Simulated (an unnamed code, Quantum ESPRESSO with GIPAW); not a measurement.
# Second-order quadrupolar lines: ¹⁷O in CO₂

CO₂, trigonal, space group R3̄c (No. 167). GIPAW with PBEsol, as programmed for Quantum ESPRESSO, gave the shielding tensors, after the atoms had been relaxed in the given cell. The field gradients at the nuclei come from a PBEsol calculation by the unnamed code on the same atoms. ¹⁷O has spin 5/2. Drawn is its central transition under fast spinning, to second order in the quadrupolar coupling, with 1.2 ppm of broadening; dotted lines mark the isotropic shifts.

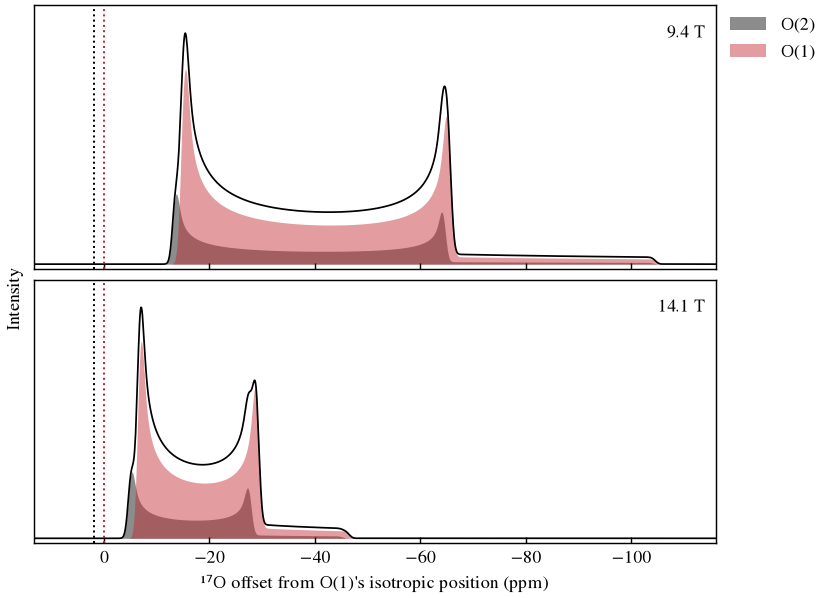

| site | neighbours | atoms in the computed cell | offset (ppm) | C_Q (MHz) | η |
| --- | --- | --- | --- | --- | --- |
| O(2) | one C at 1.17 Å | 4 | 1.8 | 4.56 | 0.00 |
| O(1) | one C at 1.17 Å | 12 | 0.0 | 4.53 | 0.02 |

Each site gives one such line: its steps and horns come from crystallites in all orientations, not from several sites. The second-order effect pulls the line to the right of its isotropic position, the centre of gravity of O(2) by 42.4 ppm at 9.4 T and by 18.9 ppm at 14.1 T. In ppm it falls with the square of the field, so the line also narrows by the same factor, 2.2. CO₂ is solid only when cold or compressed.

Measured cost of this study's runs, whether or not they are used above (PBEsol, CO2, 24 atoms, k-mesh 3×3×3), on shared hosts:

| program | run | cutoff | hardware | wall time |
| --- | --- | --- | --- | --- |
| unnamed code | SCF and fields at the nuclei | 420 eV | 4 threads of Arm Neoverse V1 | 4 s |

Each time is that of one step. Some steps read the files of earlier runs, which need not all be listed here.

[This study's Quantum ESPRESSO runs used a patched development version (8.0dev).]
